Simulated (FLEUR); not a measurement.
## Energy of Bi along an even scaling of the cell

System: Bi (Im-3m, 1 atom in the cell).
Method: Kohn-Sham DFT of a periodic cell, PBE, all-electron, no spin polarisation (FLEUR MaX-R8.1 (later development tree)).

The 7 runs differ only in the geometry, by an even scaling of the cell at fixed fractional positions. The structure derives from a Materials Project entry.

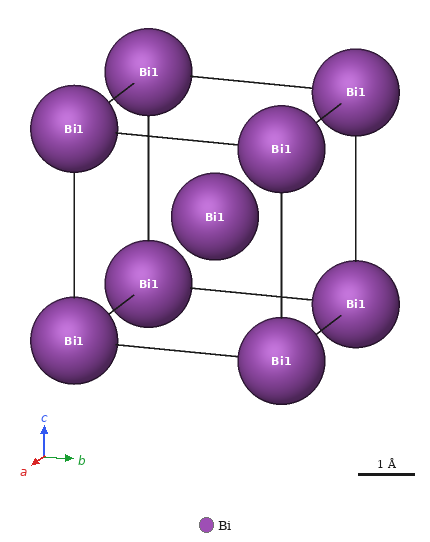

Figure 1. The structure of run 4 (spheres-only view of the cell 2 times as large as that of the calculation, set on its symmetry axes, seen slightly off an axis; atoms are numbered from 1 in the order of the input).

**Input of run 4**
```
<?xml version="1.0" encoding="UTF-8" standalone="no"?>
<fleurInput fleurInputVersion="0.39">
   <comment>
      Bi                                                                                                  
   </comment>
   <calculationSetup>
      <cutoffs Kmax="4.1" Gmax="12.7" GmaxXC="12.7" numbands="0"/>
      <scfLoop itmax="60" minDistance="0.00001" maxIterBroyd="15" imix="Anderson" alpha="0.05" precondParam="0.0" spinf="2.0" sdNocoIR="T"/>
      <coreElectrons ctail="T" frcor="F" kcrel="0" coretail_lmax="0"/>
      <xcFunctional name="pbe" relativisticCorrections="F"/>
      <magnetism jspins="1"/>
      <soc l_soc="F" theta="0.0" phi="0.0" spav="F"/>
      <expertModes spex="0" secvar="F"/>
      <geometryOptimization l_f="T" forcealpha="1.0" forcemix="BFGS" epsdisp="0.0005" epsforce="0.0002"/>
      <ldaU l_linMix="F" mixParam="0.05" spinf="1.0"/>
   </calculationSetup>
   <cell>
      <bzIntegration valenceElectrons="21.0" mode="hist" fermiSmearingEnergy="0.00183747">
         <kPointListSelection listName="default-1"/>
         <!-- k-points included here -->
         <xi:include xmlns:xi="http://www.w3.org/2001/XInclude" href="kpts.xml"> </xi:include>
      </bzIntegration>
      <!-- symmetry operations included here -->
      <xi:include xmlns:xi="http://www.w3.org/2001/XInclude" href="sym.xml"> </xi:include>
      <bulkLattice scale="1.0">
         <bravaisMatrix>
            <row-1>   -3.7443610400225311     3.7443610400225311     3.7443610400225311</row-1>
            <row-2>    3.7443610400225311    -3.7443610400225311     3.7443610400225311</row-2>
            <row-3>    3.7443610400225311     3.7443610400225311    -3.7443610400225311</row-3>
         </bravaisMatrix>
      </bulkLattice>
   </cell>
   <atomSpecies>
      <species name="Bismuth (Bi)" element="Bi" atomicNumber="83">
         <mtSphere radius="2.66" gridPoints="879" logIncrement="0.015"/>
         <atomicCutoffs lmax="11" lnonsphr="8"/>
         <electronConfig flipSpins="F">
            <coreConfig>(1s1/2) (2s1/2) (2p1/2) (2p3/2) (3s1/2) (3p1/2) (3p3/2) (4s1/2) (3d3/2) (3d5/2) (4p1/2) (4p3/2) (5s1/2) (4d3/2) (4d5/2) (4f5/2) (4f7/2)</coreConfig>
            <valenceConfig>(5p1/2) (5p3/2) (6s1/2) (5d3/2) (5d5/2) (6p1/2) (6p3/2)</valenceConfig>
            <stateOccupation state="(6p1/2)" spinUp="0.500000" spinDown="0.500000"/>
            <stateOccupation state="(6p3/2)" spinUp="1.000000" spinDown="1.000000"/>
         </electronConfig>
         <energyParameters s="6" p="6" d="5" f="5"/>
         <lo type="SCLO" l="1" n="5" eDeriv="0"/>
         <lo type="SCLO" l="1" n="5" eDeriv="1"/>
         <lo type="SCLO" l="0" n="6" eDeriv="2"/>
         <lo type="SCLO" l="2" n="5" eDeriv="2"/>
         <lo type="SCLO" l="3" n="5" eDeriv="2"/>
      </species>
   </atomSpecies>
   <atomGroups>
      <atomGroup species="Bismuth (Bi)">
         <relPos label="                   1">.0000000000 .0000000000 .0000000000</relPos>
         <force calculate="T" relaxXYZ="TTT"/>
      </atomGroup>
   </atomGroups>
   <output dos="F" band="F" slice="F">
      <checks vchk="F" cdinf="F"/>
      <bandDOS minEnergy="-.5*Htr" maxEnergy="0.5*Htr" sigma="0.015" storeEVData="T"/>
      <vacuumDOS vacdos="F" integ="F" star="F" nstars="0" locx1="0.0" locy1="0.0" locx2="0.0" locy2="0.0" nstm="0" tworkf="0.0"/>
      <unfoldingBand unfoldBand="F" supercellX="1" supercellY="1" supercellZ="1"/>
      <plotting iplot="0" polar="F">
         <plot TwoD="T" vec1="  1.0  0.0  0.0" vec2="  0.0  1.0  0.0" vec3="  0.0  0.0  1.0" zero="  0.0  0.0  0.0" file="plot"/>
      </plotting>
      <chargeDensitySlicing numkpt="0" minEigenval="0.0" maxEigenval="0.0" nnne="0" pallst="F"/>
      <specialOutput eonly="F"/>
      <moessbauerParams electricFieldGradient="T" isomerShift="T" coreHyperfine="T" valenceHyperfine="T"/>
      <magneticCircularDichroism mcd="F" energyLo="-10.0" energyUp="0.0"/>
   </output>
  <!-- We include the file relax.xml here to enable relaxations (see documentation) -->
  <xi:include xmlns:xi="http://www.w3.org/2001/XInclude" href="relax.xml"> <xi:fallback/> </xi:include>
</fleurInput>
```

Command:
```bash
inpgen -f crystal.txt -profile fastHighL; fleur_MPI
```

Run 6 has the same physical settings and fractional positions; its lattice vectors (Å) are:
```
  -2.007505    2.007505    2.007505
   2.007505   -2.007505    2.007505
   2.007505    2.007505   -2.007505
```

**Results, with one run withheld**

| run | volume per atom (Å³) | free energy per atom, from the lowest run given (meV) |
| --- | --- | --- |
| 1 | 29.250 | 34.54 |
| 2 | 29.872 | 18.25 |
| 3 | 30.495 | 7.38 |
| 4 | 31.117 | 1.45 |
| 5 | 31.739 | 0.00 |
| 6 | 32.362 | ? |
| 7 | 32.984 | 8.46 |

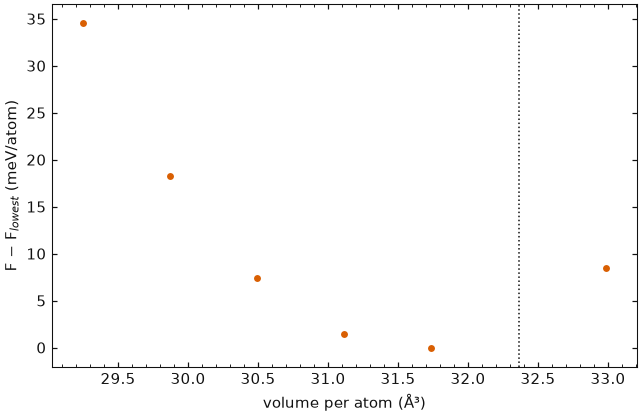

Figure 2. Free energy per atom of the runs given; the dotted line marks run 6.

What should run 6 give?

A cubic polynomial in V^(−2/3) (the Birch–Murnaghan form), fitted to the 6 runs given, misses them by at most 0.03 meV per atom. With x = V^(−2/3) − 0.10162 Å⁻², it reads F = 3.2711 + 3966.6 x + 1.1855e+06 x² + 2.8833e+06 x³ (meV per atom). At run 6 it gives 2.44 meV per atom, and the run itself gives 2.52. The fit has its minimum at 31.653 Å³ per atom, where V d²F/dV² gives 52.6 GPa: the bulk modulus at this level, since symmetry fixes the shape and the positions.

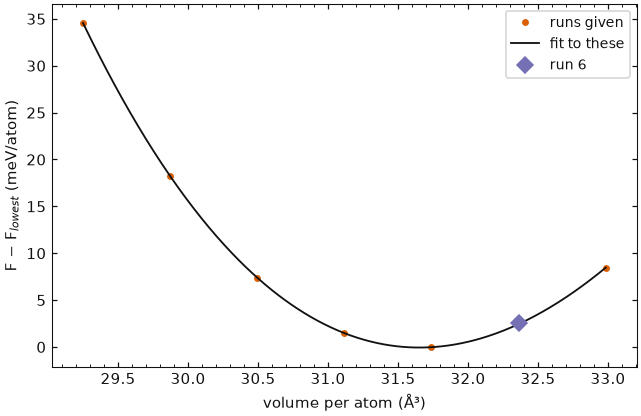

Figure 3. The fit and the withheld run.

**Output (run 6)**
```
Welcome to FLEUR        (www.flapw.de)
      MaX-Release 8.1          (www.max-centre.eu)

 ========== k-point set info ==========
 Selected k-point list: default-1
 k-point list type: mesh
 9 x 9 x 9
 Number of k points: 35

 ------------Calculation Setup---------------------------
 Number of MPI-tasks      :            1
 Number of PE/node        :            1
 Number of OMP-threads    :            1
 Most efficient MPI parallelization for:
           1           5           7          35
 Additional eigenvalue parallelization possible
 Number of basis functions:          296
 Approximate size of matrices (H+S) per k-point:         0.001 GB
 --------------------------------------------------------

 Iteration:     1   Distance:      11.71623865 me/bohr^3

 Iteration:     2   Distance:      11.03759274 me/bohr^3

 Iteration:     3   Distance:       3.22094260 me/bohr^3

 Iteration:     4   Distance:       0.22647189 me/bohr^3

 Iteration:     5   Distance:       0.21266746 me/bohr^3

 Iteration:     6   Distance:       0.05001902 me/bohr^3

 Iteration:     7   Distance:       0.00278164 me/bohr^3

 Iteration:     8   Distance:       0.00258372 me/bohr^3

 Iteration:     9   Distance:       0.00033462 me/bohr^3

 Iteration:    10   Distance:       0.00009726 me/bohr^3

 Iteration:    11   Distance:       0.00001902 me/bohr^3

 Iteration:    12   Distance:       0.00000309 me/bohr^3

 ********************************************************************
 Run finished successfully
 Stop message:
   all done
 ********************************************************************
```

Notes: Spin–orbit coupling is left out, which matters for Bi.

Wall time of the runs: PBE equation of state (6 runs), 12 to 13 s each; PBE single point, 20 s. They ran on one thread of Arm Neoverse V2. Each time covers all that its run computed. The hosts were shared with other jobs.
